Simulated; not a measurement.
# BeSe+ (quartet): wave-function methods side by side at distance Se1–Be2 = 2.097 Å, cc-pVDZ

How much of the correlation energy of BeSe+ (quartet) does each wave-function method recover here?

Computed with an electronic-structure code, Gaussian basis. Level: cc-pVDZ, core rule «outside noble gas», up to 15 orbitals frozen.

To be run: UHF; CCSD(T) on ROHF; CCSD(T) on UHF; BCCD(T) on ROHF; CISD as a restricted active space (open shells left free, so some higher excitations enter); CCSDT(Q) on ROHF; CCSDT(Q) on UHF; CASSCF and MRCISD+Q, 5 electrons in 5 orbitals; CASSCF and NEVPT2, 5 electrons in 5 orbitals; Full CI.

40 further runs of the same task are left out: 18 for a known fault of the program, 17 that didn't finish, 5 set aside as unsound or not needed. Runs told in other sessions of the task aren't counted.

**1. What is computed**

The geometry derives from a PBE0/def2-TZVP stationary point (not a proven minimum). One bond is set to the value named and the two fragments are kept rigid. No spin-orbit coupling is included. The filled d shell of Se may be among the frozen orbitals whatever the setting's name suggests.

2 atoms, charge 1, spin multiplicity 4.

Atoms are counted from 1 here; the program's logs count them from 0.

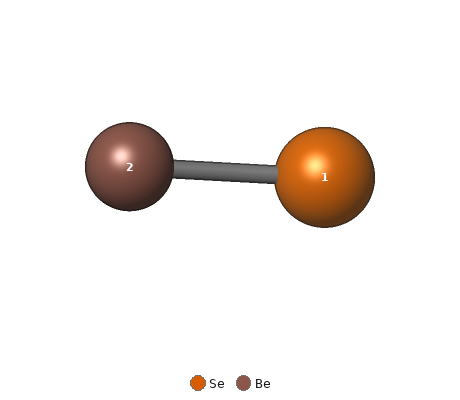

The geometry (selenium orange, beryllium brown); atoms are numbered from 1 in the order of the file.

In the tables R marks a restricted open-shell determinant and U an unrestricted one; 'pair' is the active space of 5 electrons in 5 orbitals; energies count from the table's Hartree-Fock row.

**2. UHF**

The input, in.yaml:

```yaml
crystal:
  periodic: [false, false, false]
  atoms:
    - {symbol: Se, position_ang: [0.000000, 0.000000, 0.000000]}
    - {symbol: Be, position_ang: [0.000000, 0.000000, 2.097000]}
basis:
  gaussian: {orbitals: cc-pVDZ}
total_charge: 1
magnetization: {spin_polarized: true, initial_magnetization: 3}
hamiltonian: {xc: hf}
output: {orbitals: {seedname: orbitals}}
```

The run is started by

```sh
$ dft run in.yaml --threads 1 --pin off --events-out ev --progress --plain --max-ram 2393MiB
```

Log:

```text
Functional definition: HF
  name "HF"
  cite "Fock, Z. Phys. 61, 126 (1930) doi:10.1007/BF01340294"
  parent pbe
  exchange = exact_x
  correlation = 0
458 factors; integrals over basis functions are off by at most 7.6e-4 eV
mean field evaluation 1: about -65690.8547 eV, gradient 7.2e0 eV
mean field evaluation 2: about -65690.8866 eV, gradient 7.2e0 eV
mean field evaluation 4: about -65691.7389 eV, gradient 1.5e0 eV
mean field evaluation 8: about -65691.8083 eV, gradient 1.5e-1 eV
mean field -65691.80897885 eV, -2414.1294524655 hartree, gradient 4.1e-5 eV, S^2 3.761029; 0 other end points of the search recorded, 0 dependent functions left out
reference -65691.80897885 eV, -2414.1294524655 hartree; 20, 17 occupied and 21, 24 virtual orbitals, 458 factors
Total energy: -65691.80897885 eV, -2414.1294524655 hartree
```

It took 0.45 s on 1 thread of AMD EPYC 7B13, shared host.

From the report: ⟨S²⟩ of the determinant 3.761 (pure quartet: 3.75).

**3. CCSD(T) on ROHF**

The input, in.yaml:

```yaml
crystal:
  periodic: [false, false, false]
  atoms:
    - {symbol: Se, position_ang: [0.000000, 0.000000, 0.000000]}
    - {symbol: Be, position_ang: [0.000000, 0.000000, 2.097000]}
basis:
  gaussian: {orbitals: cc-pVDZ}
total_charge: 1
magnetization: {spin_polarized: false, initial_magnetization: 3}
correlation: {method: ccsd_t, electrons: outside_noble_gas}
output: {forces: true}
```

Launched as before.

Log:

```text
Functional definition: HF
  name "HF"
  cite "Fock, Z. Phys. 61, 126 (1930) doi:10.1007/BF01340294"
  parent pbe
  exchange = exact_x
  correlation = 0
458 factors; integrals over basis functions are off by at most 7.6e-4 eV
mean field evaluation 1: about -65690.8948 eV, gradient 7.0e0 eV
mean field evaluation 2: about -65690.9272 eV, gradient 7.1e0 eV
mean field evaluation 4: about -65691.6602 eV, gradient 9.4e-1 eV
mean field evaluation 8: about -65691.6783 eV, gradient 2.2e-1 eV
mean field evaluation 16: about -65691.4708 eV, gradient 2.2e0 eV
mean field evaluation 32: about -65689.6871 eV, gradient 2.0e-2 eV
mean field evaluation 64: about -65688.8852 eV, gradient 4.3e-3 eV
mean field -65691.67863954 eV, -2414.1246625842 hartree, gradient 2.6e-6 eV, S^2 3.750000; 2 other end points of the search recorded, 0 dependent functions left out
mean field evaluation 96: about -65691.8083 eV, gradient 1.5e-1 eV
determinant -65691.67863954 eV, -2414.1246625842 hartree, with singles and doubles -65694.49543083 eV, -2414.2281777548 hartree
determinant -65689.68711035 eV, -2414.0514752361 hartree, with singles and doubles -65692.49634781 eV, -2414.1547128086 hartree
determinant -65688.88524037 eV, -2414.0220070579 hartree, with singles and doubles -65691.85512986 eV, -2414.1311484837 hartree
15 core orbitals not correlated: weight in the atoms' cores, before any rotation towards them, 1.000 or more for the frozen orbitals, at most 0.000 for the correlated occupied ones
reference -65691.67863954 eV, -2414.1246625842 hartree; 5, 2 occupied and 21, 24 virtual orbitals, 458 factors
second order -2.22591832 eV of doubles, -0.07684368 eV of singles
cycle   1  -2.81691036 eV  change   -1.2e-4 eV  update   4.6e-4
cycle   2  -2.81701371 eV  change   -1.0e-4 eV  update   2.9e-4
cycle   3  -2.81702781 eV  change   -1.4e-5 eV  update   1.0e-4
cycle   4  -2.81703207 eV  change   -4.3e-6 eV  update   4.9e-5
cycle   5  -2.81707737 eV  change   -4.5e-5 eV  update   1.5e-5
cycle   6  -2.81708503 eV  change   -7.7e-6 eV  update   2.8e-6
cycle   7  -2.81708476 eV  change    2.7e-7 eV  update   9.4e-7
cycle   8  -2.81708428 eV  change    4.8e-7 eV  update   3.1e-7
perturbative correction -0.05948687 eV, -0.0021861022 hartree
the calculation of the forces begins
Total energy: -65694.55521070 eV, -2414.2303746242 hartree
Atom 0 at     0.000000     0.000000     0.000000 Å, force     0.000000    -0.000000    -1.951373 eV/Å
Atom 1 at     0.000000     0.000000     2.097000 Å, force    -0.000000     0.000000     1.951373 eV/Å
Dipole moment:    -0.000000    -0.000000     0.455669 e Å
```

Wall time 1.8 s (1 thread of AMD EPYC 7B13, shared host).

From the report: correlation -2.8766 eV; T1 0.020; largest double amplitude 0.05.

**4. CCSD(T) on UHF**

Edit in.yaml of step 3 so:

```diff
@@ -8,3 +8,3 @@
 total_charge: 1
-magnetization: {spin_polarized: false, initial_magnetization: 3}
+magnetization: {spin_polarized: true, initial_magnetization: 3}
 correlation: {method: ccsd_t, electrons: outside_noble_gas}
```

The command is unchanged.

Log:

```text
Functional definition: HF
  name "HF"
  cite "Fock, Z. Phys. 61, 126 (1930) doi:10.1007/BF01340294"
  parent pbe
  exchange = exact_x
  correlation = 0
458 factors; integrals over basis functions are off by at most 7.6e-4 eV
mean field evaluation 1: about -65690.8547 eV, gradient 7.2e0 eV
mean field evaluation 2: about -65690.8866 eV, gradient 7.2e0 eV
mean field evaluation 4: about -65691.7389 eV, gradient 1.5e0 eV
mean field evaluation 8: about -65691.8083 eV, gradient 1.5e-1 eV
mean field evaluation 16: about -65691.5028 eV, gradient 3.0e0 eV
mean field evaluation 32: about -65689.7977 eV, gradient 1.1e-1 eV
mean field evaluation 64: about -65689.0546 eV, gradient 2.9e-3 eV
mean field evaluation 96: about -65689.7982 eV, gradient 5.4e-4 eV
mean field -65691.80897885 eV, -2414.1294524655 hartree, gradient 1.8e-6 eV, S^2 3.761029; 2 other end points of the search recorded, 0 dependent functions left out
determinant -65691.80897885 eV, -2414.1294524655 hartree, with singles and doubles -65694.50699564 eV, -2414.2286027536 hartree
determinant -65689.79821386 eV, -2414.0555582147 hartree, with singles and doubles -65692.50569604 eV, -2414.1550563497 hartree
determinant -65689.05458938 eV, -2414.0282305193 hartree, with singles and doubles -65691.86040471 eV, -2414.1313423310 hartree
15 core orbitals not correlated: weight in the atoms' cores, before any rotation towards them, 1.000 or more for the frozen orbitals, at most 0.000 for the correlated occupied ones
reference -65691.80897885 eV, -2414.1294524655 hartree; 5, 2 occupied and 21, 24 virtual orbitals, 458 factors
second order -2.16253625 eV of doubles, -0.00000000 eV of singles
cycle   1  -2.69809082 eV  change   -7.4e-5 eV  update   4.4e-4
cycle   2  -2.69815770 eV  change   -6.7e-5 eV  update   2.8e-4
cycle   3  -2.69817168 eV  change   -1.4e-5 eV  update   9.9e-5
cycle   4  -2.69818202 eV  change   -1.0e-5 eV  update   4.8e-5
cycle   5  -2.69822454 eV  change   -4.3e-5 eV  update   1.4e-5
cycle   6  -2.69823278 eV  change   -8.2e-6 eV  update   2.9e-6
cycle   7  -2.69823248 eV  change    3.0e-7 eV  update   9.5e-7
cycle   8  -2.69823174 eV  change    7.4e-7 eV  update   3.0e-7
perturbative correction -0.05675782 eV, -0.0020858114 hartree
the calculation of the forces begins
Total energy: -65694.56396842 eV, -2414.2306964646 hartree
Atom 0 at     0.000000     0.000000     0.000000 Å, force    -0.000000     0.000000    -1.954124 eV/Å
Atom 1 at     0.000000     0.000000     2.097000 Å, force     0.000000     0.000000     1.954124 eV/Å
Dipole moment:    -0.000000    -0.000000     0.455888 e Å
```

Wall time 1.9 s (1 thread of AMD EPYC 7B13, shared host).

From the report: ⟨S²⟩ of the determinant 3.761 (pure quartet: 3.75); correlation -2.7550 eV; T1 0.016; largest double amplitude 0.05.

**5. BCCD(T) on ROHF**

The input, in.yaml:

```yaml
crystal:
  periodic: [false, false, false]
  atoms:
    - {symbol: Se, position_ang: [0.000000, 0.000000, 0.000000]}
    - {symbol: Be, position_ang: [0.000000, 0.000000, 2.097000]}
basis:
  gaussian: {orbitals: cc-pVDZ}
total_charge: 1
magnetization: {spin_polarized: false, initial_magnetization: 3}
correlation: {method: bccd_t, electrons: outside_noble_gas}
```

The command is unchanged.

Log:

```text
Functional definition: HF
  name "HF"
  cite "Fock, Z. Phys. 61, 126 (1930) doi:10.1007/BF01340294"
  parent pbe
  exchange = exact_x
  correlation = 0
458 factors; integrals over basis functions are off by at most 7.6e-4 eV
mean field evaluation 1: about -65690.8948 eV, gradient 7.0e0 eV
mean field evaluation 2: about -65690.9272 eV, gradient 7.1e0 eV
mean field evaluation 4: about -65691.6602 eV, gradient 9.4e-1 eV
mean field evaluation 8: about -65691.6783 eV, gradient 2.2e-1 eV
mean field evaluation 16: about -65691.4708 eV, gradient 2.2e0 eV
mean field evaluation 32: about -65689.6871 eV, gradient 2.0e-2 eV
mean field evaluation 64: about -65688.8852 eV, gradient 4.3e-3 eV
mean field -65691.67863954 eV, -2414.1246625842 hartree, gradient 2.6e-6 eV, S^2 3.750000; 2 other end points of the search recorded, 0 dependent functions left out
mean field evaluation 96: about -65691.8083 eV, gradient 1.5e-1 eV
determinant -65691.67863954 eV, -2414.1246625842 hartree, with singles and doubles -65694.49543083 eV, -2414.2281777548 hartree
determinant -65689.68711035 eV, -2414.0514752361 hartree, with singles and doubles -65692.49634781 eV, -2414.1547128086 hartree
determinant -65688.88524037 eV, -2414.0220070579 hartree, with singles and doubles -65691.85512986 eV, -2414.1311484837 hartree
15 core orbitals not correlated: weight in the atoms' cores, before any rotation towards them, 1.000 or more for the frozen orbitals, at most 0.000 for the correlated occupied ones
reference -65691.67863954 eV, -2414.1246625842 hartree; 5, 2 occupied and 21, 24 virtual orbitals, 458 factors
second order -2.22591832 eV of doubles, -0.07684368 eV of singles
cycle   1  -2.81884875 eV  change   -2.1e-3 eV  update   2.9e-3
cycle   2  -2.81811507 eV  change    7.3e-4 eV  update   9.6e-4
cycle   3  -2.81794217 eV  change    1.7e-4 eV  update   4.6e-4
cycle   4  -2.81800414 eV  change   -6.2e-5 eV  update   1.6e-4
cycle   5  -2.81809493 eV  change   -9.1e-5 eV  update   6.8e-5
cycle   6  -2.81812365 eV  change   -2.9e-5 eV  update   2.5e-5
cycle   7  -2.81813157 eV  change   -7.9e-6 eV  update   8.5e-6
cycle   8  -2.81813246 eV  change   -8.9e-7 eV  update   3.2e-6
perturbative correction -0.05861079 eV, -0.0021539069 hartree
Total energy: -65694.55538280 eV, -2414.2303809488 hartree
```

Run time: 1.4 s. Hardware: 1 thread of AMD EPYC 7B13, shared host.

From the report: correlation -2.8767 eV; largest double amplitude 0.05.

**6. CISD as a restricted active space (open shells left free, so some higher excitations enter)**

Edit in.yaml of step 5 so:

```diff
@@ -9,2 +9,2 @@
 magnetization: {spin_polarized: false, initial_magnetization: 3}
-correlation: {method: bccd_t, electrons: outside_noble_gas}
+correlation: {active_space: {ras: {orbitals: [2, 3, 21], electrons: 7, max_holes: 2, max_particles: 2}, fixed_orbitals: true}}
```

The command is unchanged.

Log:

```text
Functional definition: HF
  name "HF"
  cite "Fock, Z. Phys. 61, 126 (1930) doi:10.1007/BF01340294"
  parent pbe
  exchange = exact_x
  correlation = 0
458 factors; integrals over basis functions are off by at most 7.6e-4 eV
mean field evaluation 1: about -65690.8948 eV, gradient 7.0e0 eV
mean field evaluation 2: about -65690.9272 eV, gradient 7.1e0 eV
mean field evaluation 4: about -65691.6602 eV, gradient 9.4e-1 eV
mean field evaluation 8: about -65691.6783 eV, gradient 2.2e-1 eV
mean field -65691.67863954 eV, -2414.1246625842 hartree, gradient 2.6e-6 eV, S^2 3.750000; 0 other end points of the search recorded, 0 dependent functions left out
reference -65691.67863954 eV, -2414.1246625842 hartree; 20, 17 occupied and 21, 24 virtual orbitals, 458 factors
state -65694.42069333 eV, -2414.2254312024 hartree
Total energy: -65694.42069333 eV, -2414.2254312024 hartree
```

Wall time 1.2 s (1 thread of AMD EPYC 7B13, shared host).

From the report: 6,478 determinants.

**7. CCSDT(Q) on ROHF**

Edit in.yaml of step 6 so:

```diff
@@ -9,2 +9,2 @@
 magnetization: {spin_polarized: false, initial_magnetization: 3}
-correlation: {active_space: {ras: {orbitals: [2, 3, 21], electrons: 7, max_holes: 2, max_particles: 2}, fixed_orbitals: true}}
+correlation: {method: ccsdt_q, electrons: outside_noble_gas}
```

Same command.

Log:

```text
Functional definition: HF
  name "HF"
  cite "Fock, Z. Phys. 61, 126 (1930) doi:10.1007/BF01340294"
  parent pbe
  exchange = exact_x
  correlation = 0
768 factors; integrals over basis functions are off by at most 1.3e-7 eV
mean field evaluation 1: about -65690.8913 eV, gradient 7.0e0 eV
mean field evaluation 2: about -65690.9266 eV, gradient 7.1e0 eV
mean field evaluation 4: about -65691.6578 eV, gradient 9.3e-1 eV
mean field evaluation 8: about -65691.6784 eV, gradient 2.2e-1 eV
mean field evaluation 16: about -65691.4641 eV, gradient 2.2e0 eV
mean field evaluation 32: about -65689.6872 eV, gradient 6.3e-3 eV
mean field evaluation 64: about -65689.6872 eV, gradient 5.2e-4 eV
mean field -65691.67868355 eV, -2414.1246642015 hartree, gradient 6.7e-7 eV, S^2 3.750000; 2 other end points of the search recorded, 0 dependent functions left out
mean field evaluation 96: about -65691.7370 eV, gradient 1.5e0 eV
determinant -65691.67868355 eV, -2414.1246642015 hartree, with singles and doubles -65694.49548145 eV, -2414.2281796150 hartree
determinant -65689.68715324 eV, -2414.0514768122 hartree, with singles and doubles -65692.49639157 eV, -2414.1547144170 hartree
determinant -65688.88532325 eV, -2414.0220101037 hartree, with singles and doubles -65691.85540447 eV, -2414.1311585755 hartree
15 core orbitals not correlated: weight in the atoms' cores, before any rotation towards them, 1.000 or more for the frozen orbitals, at most 0.000 for the correlated occupied ones
reference -65691.67868355 eV, -2414.1246642015 hartree; 5, 2 occupied and 21, 24 virtual orbitals, 768 factors
second order -2.22592474 eV of doubles, -0.07684353 eV of singles
cycle   1  -2.67896243 eV  change   -3.8e-1 eV  update   5.1e-2
cycle   2  -2.86200008 eV  change   -1.8e-1 eV  update   2.4e-2
cycle   3  -2.88525549 eV  change   -2.3e-2 eV  update   1.1e-2
cycle   4  -2.89048241 eV  change   -5.2e-3 eV  update   6.3e-3
cycle   5  -2.89044329 eV  change    3.9e-5 eV  update   2.9e-3
cycle   6  -2.89073788 eV  change   -2.9e-4 eV  update   1.4e-3
cycle   7  -2.89157327 eV  change   -8.4e-4 eV  update   7.6e-4
cycle   8  -2.89168151 eV  change   -1.1e-4 eV  update   3.1e-4
cycle   9  -2.89156304 eV  change    1.2e-4 eV  update   1.4e-4
cycle  10  -2.89157722 eV  change   -1.4e-5 eV  update   5.8e-5
cycle  11  -2.89160853 eV  change   -3.1e-5 eV  update   2.5e-5
cycle  12  -2.89160347 eV  change    5.1e-6 eV  update   8.6e-6
cycle  13  -2.89159684 eV  change    6.6e-6 eV  update   3.1e-6
cycle  14  -2.89159359 eV  change    3.3e-6 eV  update   1.3e-6
cycle  15  -2.89159272 eV  change    8.7e-7 eV  update   5.7e-7
cycle  16  -2.89159262 eV  change    1.0e-7 eV  update   2.7e-7
perturbative correction -0.00361371 eV, -0.0001328012 hartree
Total energy: -65694.57388988 eV, -2414.2310610715 hartree
```

Wall time 4.3 s (1 thread of AMD EPYC 7B13, shared host).

From the report: correlation -2.8952 eV; T1 0.021; largest double amplitude 0.05.

**8. CCSDT(Q) on UHF**

Edit in.yaml of step 7 so:

```diff
@@ -8,3 +8,3 @@
 total_charge: 1
-magnetization: {spin_polarized: false, initial_magnetization: 3}
+magnetization: {spin_polarized: true, initial_magnetization: 3}
 correlation: {method: ccsdt_q, electrons: outside_noble_gas}
```

Launched as before.

Log:

```text
Functional definition: HF
  name "HF"
  cite "Fock, Z. Phys. 61, 126 (1930) doi:10.1007/BF01340294"
  parent pbe
  exchange = exact_x
  correlation = 0
768 factors; integrals over basis functions are off by at most 1.3e-7 eV
mean field evaluation 1: about -65690.8515 eV, gradient 7.2e0 eV
mean field evaluation 2: about -65690.8860 eV, gradient 7.2e0 eV
mean field evaluation 4: about -65691.7370 eV, gradient 1.5e0 eV
mean field evaluation 8: about -65691.8084 eV, gradient 1.5e-1 eV
mean field evaluation 16: about -65691.4967 eV, gradient 2.9e0 eV
mean field evaluation 32: about -65689.7982 eV, gradient 4.9e-2 eV
mean field evaluation 64: about -65689.7983 eV, gradient 8.6e-3 eV
mean field -65691.80902289 eV, -2414.1294540839 hartree, gradient 5.4e-6 eV, S^2 3.761029; 2 other end points of the search recorded, 0 dependent functions left out
determinant -65691.80902289 eV, -2414.1294540839 hartree, with singles and doubles -65694.50704647 eV, -2414.2286046215 hartree
determinant -65689.79825808 eV, -2414.0555598400 hartree, with singles and doubles -65692.50574063 eV, -2414.1550579885 hartree
determinant -65689.05467719 eV, -2414.0282337461 hartree, with singles and doubles -65691.86050006 eV, -2414.1313458349 hartree
15 core orbitals not correlated: weight in the atoms' cores, before any rotation towards them, 1.000 or more for the frozen orbitals, at most 0.000 for the correlated occupied ones
reference -65691.80902289 eV, -2414.1294540839 hartree; 5, 2 occupied and 21, 24 virtual orbitals, 768 factors
second order -2.16254314 eV of doubles, -0.00000000 eV of singles
cycle   1  -2.54403446 eV  change   -3.8e-1 eV  update   5.3e-2
cycle   2  -2.73891290 eV  change   -1.9e-1 eV  update   2.5e-2
cycle   3  -2.76279324 eV  change   -2.4e-2 eV  update   1.1e-2
cycle   4  -2.76806399 eV  change   -5.3e-3 eV  update   6.2e-3
cycle   5  -2.76862512 eV  change   -5.6e-4 eV  update   3.0e-3
cycle   6  -2.76909419 eV  change   -4.7e-4 eV  update   1.4e-3
cycle   7  -2.76981252 eV  change   -7.2e-4 eV  update   7.6e-4
cycle   8  -2.76987498 eV  change   -6.2e-5 eV  update   3.2e-4
cycle   9  -2.76976945 eV  change    1.1e-4 eV  update   1.4e-4
cycle  10  -2.76979062 eV  change   -2.1e-5 eV  update   5.9e-5
cycle  11  -2.76982778 eV  change   -3.7e-5 eV  update   2.6e-5
cycle  12  -2.76982131 eV  change    6.5e-6 eV  update   8.9e-6
cycle  13  -2.76981432 eV  change    7.0e-6 eV  update   3.3e-6
cycle  14  -2.76981027 eV  change    4.1e-6 eV  update   1.4e-6
cycle  15  -2.76980954 eV  change    7.2e-7 eV  update   5.8e-7
cycle  16  -2.76980954 eV  change  -7.5e-10 eV  update   2.7e-7
perturbative correction -0.00350437 eV, -0.0001287833 hartree
Total energy: -65694.58233681 eV, -2414.2313714905 hartree
```

Wall time 3.9 s (1 thread of AMD EPYC 7B13, shared host).

From the report: ⟨S²⟩ of the determinant 3.761 (pure quartet: 3.75); correlation -2.7733 eV; T1 0.017; largest double amplitude 0.05.

(Part 1 of 2 ends here.)
